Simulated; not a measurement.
## Si16C15: single-point calculation

The run: single-point calculation of Si16C15 (defect cell, 31 atoms in the cell). Method and program: DFT, PBE, plane waves, PAW, no spin polarisation.

The structure derives from a Materials Project entry.

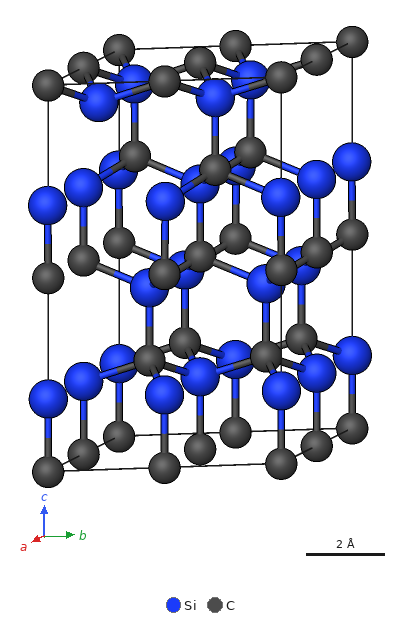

**Figure 1.** The structure as given in the input (ball-and-stick view of the cell of the calculation, seen slightly off an axis). An atom can appear more than once, as a periodic image.

## Input file
```yaml
crystal:
  lattice:
    - [-3.0941201802, 5.3591733569, 0.0]
    - [-3.0941201803, -5.3591733569, 0.0]
    - [0.0, 0.0, 10.1293392031]
  atoms:
    - { symbol: Si, position: [0.8333333333, 0.1666666667, 0.9359522424] }
    - { symbol: Si, position: [0.3337366582, 0.1674733164, 0.9381568608] }
    - { symbol: Si, position: [0.8325266836, 0.6662633418, 0.9381568608] }
    - { symbol: Si, position: [0.3337366582, 0.6662633418, 0.9381568608] }
    - { symbol: Si, position: [0.1663573992, 0.3331786996, 0.4379539819] }
    - { symbol: Si, position: [0.6668213004, 0.3331786996, 0.4379539819] }
    - { symbol: Si, position: [0.1666666667, 0.8333333333, 0.4388023384] }
    - { symbol: Si, position: [0.6668213004, 0.8336426008, 0.4379539819] }
    - { symbol: Si, position: [0.0016619701, 0.5033239403, 0.6885332136] }
    - { symbol: Si, position: [0.5, 0.5, 0.687512303] }
    - { symbol: Si, position: [1.0016619701, 0.9983380299, 0.6885332136] }
    - { symbol: Si, position: [0.4966760597, 0.9983380299, 0.6885332136] }
    - { symbol: Si, position: [-0.0005399883, 0.4989200234, 0.1875100767] }
    - { symbol: Si, position: [0.5, 0.5, 0.1885975521] }
    - { symbol: Si, position: [0.9994600117, 1.0005399883, 0.1875100767] }
    - { symbol: Si, position: [0.5010799766, 1.0005399883, 0.1875100767] }
    - { symbol: C, position: [0.3349894134, 0.1699788269, 0.7511536478] }
    - { symbol: C, position: [0.8300211731, 0.6650105866, 0.7511536478] }
    - { symbol: C, position: [0.3349894134, 0.6650105866, 0.7511536478] }
    - { symbol: C, position: [0.1664899199, 0.3332449599, 0.2496546218] }
    - { symbol: C, position: [0.6667550401, 0.3332449599, 0.2496546218] }
    - { symbol: C, position: [0.1666666667, 0.8333333333, 0.2489763548] }
    - { symbol: C, position: [0.6667550401, 0.8335100801, 0.2496546218] }
    - { symbol: C, position: [-0.0003613593, 0.0003613593, 0.5003734923] }
    - { symbol: C, position: [0.5007227187, 0.0003613593, 0.5003734923] }
    - { symbol: C, position: [-0.0003613593, 0.4992772813, 0.5003734923] }
    - { symbol: C, position: [0.5, 0.5, 0.5003158017] }
    - { symbol: C, position: [-0.0001284951, 0.0001284951, -0.0011333024] }
    - { symbol: C, position: [0.5002569903, 0.0001284951, -0.0011333024] }
    - { symbol: C, position: [-0.0001284951, 0.4997430097, -0.0011333024] }
    - { symbol: C, position: [0.5, 0.5, 0.0014201841] }
  host:
    lattice:
      - [3.0941201802, 0.0, 0.0]
      - [-1.5470600901, 2.6795866785, 0.0]
      - [0.0, 0.0, 10.1293392031]
    atoms:
      - { symbol: Si, position: [0.6666666667, 0.3333333333, 0.9378441878] }
      - { symbol: Si, position: [0.3333333333, 0.6666666667, 0.4378441878] }
      - { symbol: Si, position: [0.0, 0.0, 0.6878995565] }
      - { symbol: Si, position: [0.0, 0.0, 0.1878995565] }
      - { symbol: C, position: [0.6666666667, 0.3333333333, 0.7498074459] }
      - { symbol: C, position: [0.3333333333, 0.6666666667, 0.2498074459] }
      - { symbol: C, position: [0.0, 0.0, 0.5004478098] }
      - { symbol: C, position: [0.0, 0.0, 0.0004478098] }
basis:
  ecutwfc: "200 eV"
  xc_grid: 2
  ecutrho_ratio: 8
kpoints:
  mp_grid: { grid: [2, 2, 2], shift: [0.0, 0.0, 0.0] }
hamiltonian:
  xc: pbe
scf:
  occupations: { method: gaussian, width: 0.01 }
  convergence: { dr2_threshold: 0.0001 }
output:
  forces: true
  eigenvalues: true
```

Run as:
```bash
dft run input.yaml --threads 4 --pin off --max-ram 10240MiB --backend cpu --events-out ev --progress --plain --runs-dir out
```

## The program's output
```
Warning: basis.ecutwfc = 200 eV is below the records' recommended 420 eV, and the density's cutoff is lower with it unless basis.ecutrho_ratio is high enough to keep the records' density cutoff: compare with a run at a higher cutoff
Warning: basis.ecutrho_ratio = 8 (ecutrho = 1600 eV) is below the records' recommended 1680 eV
Warning: scf.convergence.dr2_threshold = 1e-4 eV is looser than this run's default, which is 1e-7 eV or tighter. The error in the forces grows as the threshold's square root, so leave the key out unless less accurate forces are enough
Engine: dft, x86_64-unknown-linux-gnu
Pseudopotentials: kind: paw
Pseudopotential: Si, paw, valence charge 4, recommended cutoff 420 eV (normal), Si.paw
Pseudopotential: C, paw, valence charge 4, recommended cutoff 420 eV (normal), C.paw
Functional definition: PBE
  parameter kappa = 0.804
  parameter beta = 0.06672455060314922
  exchange = pbe_x(kappa = kappa, mu = beta*pi^2/3)
  correlation = pbe_c(beta = beta)
Crystal: 31 atoms, lattice volume = 335.928 Å³
Basis set: ecut = 200 eV, 2177 PW (Γ), exchange–correlation on 90×90×144 points (8 copies of the dense FFT grid, shifted against one another)
Bands: 93, of which v1, the nominal top of the filled ones, is band 62 counted from 1 (61 counted from 0)
Symmetry: 6 space group operations
Space group: P3m1 (ITA 156), of the structure as read, at distance tolerance 7.0e-5 Å
k-points: 4 of 8
Non-local potential: Si, projectors of the file, l = 0: 2, l = 1: 2, l = 2: 2
Non-local potential: C, projectors of the file, l = 0: 2, l = 1: 2, l = 2: 1
PAW form: soft (Blöchl's): semilocal exchange-correlation on the pseudo side does not see the compensation charge
PAW one-centre angular grid: Si, 110 points (default); XC on 64 Gauss nodes
PAW one-centre angular grid: C, 110 points (default); XC on 64 Gauss nodes
Initial density: superposition of atomic densities (neutral atoms: chi_scale 0, normalization atom), corrected by the library's trained network
Initial wavefunctions: pseudopotential atomic-orbital guess
Functional: x = pbe(κ = 0.804, μ = 0.2195149727645171), c = pbe(β = 0.06672455060314922)
SCF iter   1: F=—  HF=-13915.893081 eV  |F-HF|=—  |Δ(HF+E_count)|=         —  Δρ=3.84e-2  dr2=2.94e0  ethr=1.77e-3  ⟨swp⟩=6.0  Hψ=1659  notcnv=0  defer=39
preconditioner: auto → Resta (q_TF=auto, 2.311 Å⁻¹)  ε∞=4.9  [insulator: Δε(μ)=0.198 eV  Ē_g=11.450 eV  σ=0.010 eV  W_gap=1.00  n_scr=66 (ndim 8)  ℏωp=22.6 eV  f_vac=0.000  D(μ)=0.00/eV (n_scr^D=0)  ε∞_Penn≈4.9]
SCF iter   2: F=—  HF=-13915.228038 eV  |F-HF|=—  |Δ(HF+E_count)|=   6.65e-1  Δρ=1.65e-2  dr2=2.85e-1  ethr=1.77e-3  ⟨swp⟩=2.2  Hψ=656  notcnv=0  defer=94
SCF iter   3: F=—  HF=-13915.227137 eV  |F-HF|=—  |Δ(HF+E_count)|=   9.01e-4  Δρ=4.95e-3  dr2=2.49e-2  ethr=2.30e-4  ⟨swp⟩=2.8  Hψ=549  notcnv=0  defer=96
SCF iter   4: F=—  HF=-13915.230894 eV  |F-HF|=—  |Δ(HF+E_count)|=   3.76e-3  Δρ=2.55e-4  dr2=3.35e-4  ethr=2.00e-5  ⟨swp⟩=3.0  Hψ=564  notcnv=0  defer=12
automatic band count: iteration 4 solves 72 bands in place of 93: the levels show a gap, and the empty bands left out lie too high to hold charge; the band table lists the bands solved (type scf.n_extra_bands for more)
iter 5 did not close the SCF: its close was put off for the readings that it lacked (scf_convergence_deferred on its scf_iter line)
SCF iter   5: F=-13915.230885 eV  HF=-13915.230885 eV  |F-HF|=4.89e-8  |Δ(HF+E_count)|=   9.18e-6  Δρ=9.13e-5  dr2=3.48e-5  ethr=2.70e-7  ⟨swp⟩=2.2  Hψ=459  notcnv=0  defer=12
SCF iter   6: F=-13915.230891 eV  HF=-13915.230892 eV  |F-HF|=1.63e-6  |Δ(HF+E_count)|=   7.47e-6  Δρ=2.70e-5  dr2=3.96e-6  ethr=2.81e-8  ⟨swp⟩=8.5  Hψ=1090  notcnv=0
SCF 1 converged in 6 iterations: F = -13915.230891 eV  dr2 = 3.96e-6
  greatest PAW one-centre occupation: 0.645 electrons in one spin orbital (limit 2), on the C atom at site 17 (counted from 0), in its partial waves of l = 0
```

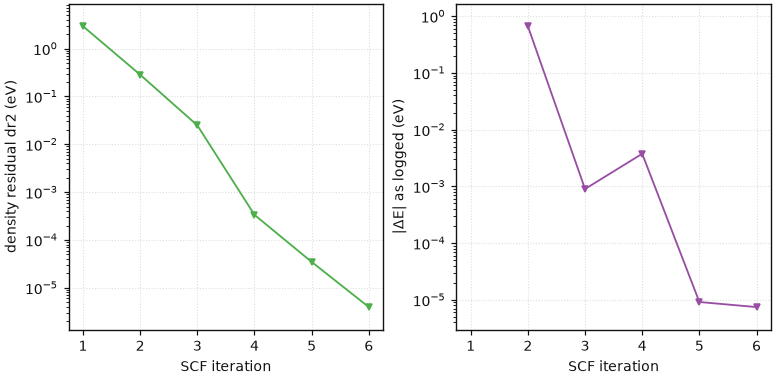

**Figure 2.** Convergence of the self-consistent field: density residual dr2 and size of the energy change against the SCF iteration. The residual falls at every step.

```
SCF converged after 6 iterations
Free energy (F): -13915.230891 eV
Harris-Foulkes:  -13915.230892 eV  (|F-HF|=1.63e-6)
Internal energy: -13915.230891 eV  (E = F + TS)
E sigma→0 (E₀):  -13915.230891 eV
Fermi energy:    10.950507 eV
--- Per-component energies (eV) ---
  E_band       = 410.296445
  E_kinetic    = 2062.956270
  E_local      = -1657.065924  (includes V_loc(G=0)·N_el)
  E_nonlocal   = 755.380726
  E_hartree    = 530.135415
  E_xc         = -1644.592842
  E_vxc        = -1695.771731  (∫ρ·V_xc dr)
  E_paw        = -9672.733833  (= ΣΔE_a)
  E_vpaw       = -115.500220  (= ΣTr[D̂ρ^β])
  E_aug_tail   = 0.000219  (compensation charges beyond the density's cutoff)
  E_ewald      = -4289.310922
  E_smearing   = -0.000000  (= −TS)
  E_closure    = 0.000000  (closes the sum)
  Σ components = -13915.230891   (vs F -13915.230891, Δ=0.00e0)
--- Forces (eV/Å), atoms counted from 1 ---
  atom   1  Si    -0.00000000    -0.00000000    -0.39973202
  atom   2  Si    -0.00136415    -0.00078759     0.02477377
  atom   3  Si     0.00136415    -0.00078759     0.02477377
  atom   4  Si     0.00000000     0.00157518     0.02477377
  atom   5  Si    -0.00891329     0.00514609    -0.01785221
  atom   6  Si    -0.00000000    -0.01029218    -0.01785221
  atom   7  Si     0.00000000     0.00000000    -0.02314138
  atom   8  Si     0.00891329     0.00514609    -0.01785221
  atom   9  Si     0.33399250     0.19283066     0.15986095
  atom  10  Si     0.00000000     0.00000000    -0.03145994
  atom  11  Si    -0.00000000    -0.38566132     0.15986095
  atom  12  Si    -0.33399250     0.19283066     0.15986095
  atom  13  Si     0.00077033     0.00044475     0.00513802
  atom  14  Si    -0.00000000    -0.00000000     0.02573394
  atom  15  Si    -0.00000000    -0.00088950     0.00513802
  atom  16  Si    -0.00077033     0.00044475     0.00513802
  atom  17  C      0.05100925     0.02945020    -0.03476757
  atom  18  C     -0.05100925     0.02945020    -0.03476757
  atom  19  C     -0.00000000    -0.05890040    -0.03476757
  atom  20  C     -0.00031537     0.00018208     0.00173255
  atom  21  C     -0.00000000    -0.00036416     0.00173255
  atom  22  C      0.00000000     0.00000000     0.00913730
  atom  23  C      0.00031537     0.00018208     0.00173255
  atom  24  C      0.00000000     0.02754579    -0.00788159
  atom  25  C      0.02385536    -0.01377290    -0.00788159
  atom  26  C     -0.02385536    -0.01377290    -0.00788159
  atom  27  C     -0.00000000    -0.00000000    -0.01241760
  atom  28  C     -0.00000000    -0.00743477     0.01514929
  atom  29  C     -0.00643870     0.00371738     0.01514929
  atom  30  C      0.00643870     0.00371738     0.01514929
  atom  31  C      0.00000000     0.00000000    -0.00713846
  max |Σ_I F_I| component: 5.59e-4 eV/Å
--- Band table (eV) ---
  k-point 0: bands = ["-6.2732", "-5.2182", "-4.9693", "-3.0603", "-3.0603", "-3.0036", "-2.7886", "-2.5519", "-2.5519", "-2.3185", "-2.3185", "-2.3181", "-1.8648", "-1.5971", "-1.5971", "0.7107", "0.7210", "0.9528", "0.9528", "1.0344", "1.0344", "1.1891", "1.8081", "2.1475", "2.4436", "2.4436", "2.7930", "2.7930", "4.1856", "4.4186", "4.4186", "4.4477", "4.8465", "5.1402", "5.1402", "5.9368", "6.0252", "6.1916", "6.1916", "6.3689", "6.7969", "6.8398", "6.8398", "6.9134", "7.0015", "7.0015", "7.3313", "7.3821", "7.3821", "7.6094", "7.6094", "7.9866", "7.9866", "8.0408", "8.3235", "8.3235", "8.6062", "8.6062", "8.7402", "9.0401", "9.0401", "10.8370", "11.4029", "11.4029", "11.5394", "11.5394", "11.8324", "12.1516", "13.0297", "13.0297", "13.4770", "13.4770"]
  k-point 1: bands = ["-6.0611", "-5.8770", "-3.8597", "-3.7679", "-2.9054", "-2.9054", "-2.8724", "-2.8724", "-2.8219", "-2.4389", "-1.9218", "-1.9218", "-1.8777", "-1.8777", "-1.8062", "0.9299", "1.1803", "1.1803", "1.1952", "1.3688", "1.4015", "1.4015", "1.8709", "1.8709", "1.9087", "2.0602", "2.2925", "2.2925", "2.4425", "4.8639", "5.4384", "5.4384", "5.4760", "5.5481", "5.5481", "5.8565", "6.2336", "6.2632", "6.2824", "6.2824", "6.6086", "6.6086", "6.7242", "6.7242", "6.7886", "6.7886", "7.1786", "7.3450", "7.6849", "7.6922", "7.7236", "7.7236", "7.8708", "7.8708", "8.1479", "8.1479", "8.2087", "8.6598", "8.6598", "9.0776", "9.0776", "10.3238", "11.7608", "11.7608", "11.8349", "11.8349", "12.0436", "12.2583", "12.8046", "12.8046", "13.3712", "13.4778"]
  k-point 2: bands = ["-5.3190", "-5.1694", "-4.2337", "-4.2067", "-4.1481", "-3.8807", "-3.4215", "-3.1731", "-2.5775", "-2.5128", "-2.4645", "-2.2768", "-2.1007", "-1.5705", "-1.3518", "1.2711", "1.5590", "1.7364", "2.0358", "2.1624", "2.1975", "2.2519", "2.4610", "2.7697", "3.4775", "3.6006", "3.9232", "4.0383", "4.0487", "4.1755", "4.1948", "4.2176", "4.4526", "4.5097", "4.6493", "4.6844", "4.8482", "5.3561", "5.5757", "5.7020", "5.9370", "6.1324", "6.1434", "6.3267", "6.3883", "6.6494", "6.6533", "6.8035", "6.9888", "6.9902", "7.1227", "7.1973", "7.3723", "7.5658", "7.5805", "7.6393", "7.8812", "8.1332", "8.3034", "8.4429", "8.6458", "9.8552", "11.0645", "12.2450", "12.8479", "12.9163", "12.9984", "13.0993", "13.4663", "13.6150", "13.7854", "14.0354"]
  k-point 3: bands = ["-5.0420", "-5.0280", "-5.0129", "-4.6998", "-3.1943", "-3.1672", "-3.1557", "-3.1215", "-2.9652", "-2.9305", "-2.9147", "-2.2936", "-1.7464", "-1.6972", "-1.6442", "1.1781", "1.8884", "1.9460", "2.0172", "2.0618", "2.6542", "2.6804", "2.7008", "2.7983", "2.7988", "3.0681", "3.3143", "4.0007", "4.4960", "4.5060", "4.5343", "4.5539", "4.5885", "4.6224", "4.7193", "5.0251", "5.0809", "5.1946", "5.3592", "5.4330", "5.6301", "5.7047", "5.7715", "5.7735", "5.9966", "6.0150", "6.9575", "7.0122", "7.0496", "7.0707", "7.4653", "7.5439", "7.5674", "7.6452", "7.7455", "7.9211", "7.9739", "8.3072", "8.3474", "8.3697", "8.3945", "10.0952", "11.3918", "12.0884", "13.0699", "13.1005", "13.1074", "13.1410", "13.2462", "13.2479", "13.4164", "13.4885"]
```

## Summary

```json
{"quantity": "outcome", "value": "converged"}
{"quantity": "electrons treated", "value": "124"}
{"quantity": "free energy", "value": "−13915.2309 eV"}
{"quantity": "Fermi energy", "value": "10.951 eV"}
{"quantity": "gap on the k-point mesh", "value": "0.23 eV"}
{"quantity": "largest force (length of the vector)", "value": "0.417 eV/Å"}
{"quantity": "hardware", "value": "4 threads of AMD EPYC (Zen 3), 24 GiB of memory available, shared host"}
{"quantity": "wall time", "value": "1.2 s (CPU time 3.8 s)"}
{"quantity": "peak memory", "value": "0.6 GiB"}
```

Settings chosen away from the usual ones: basis.ecutwfc set to 200 eV (from 420); scf.convergence.dr2_threshold set to 0.0001; basis.ecutrho_ratio set to 8. These settings are looser than, or depart from, a standard set-up, so the numbers are not reference values for this system. The program warns: the cutoff is below the recommended one; the SCF threshold is loose for the printed forces. So coarse a mesh can miss the band edges, so the true gap of this method can be much smaller, or zero.
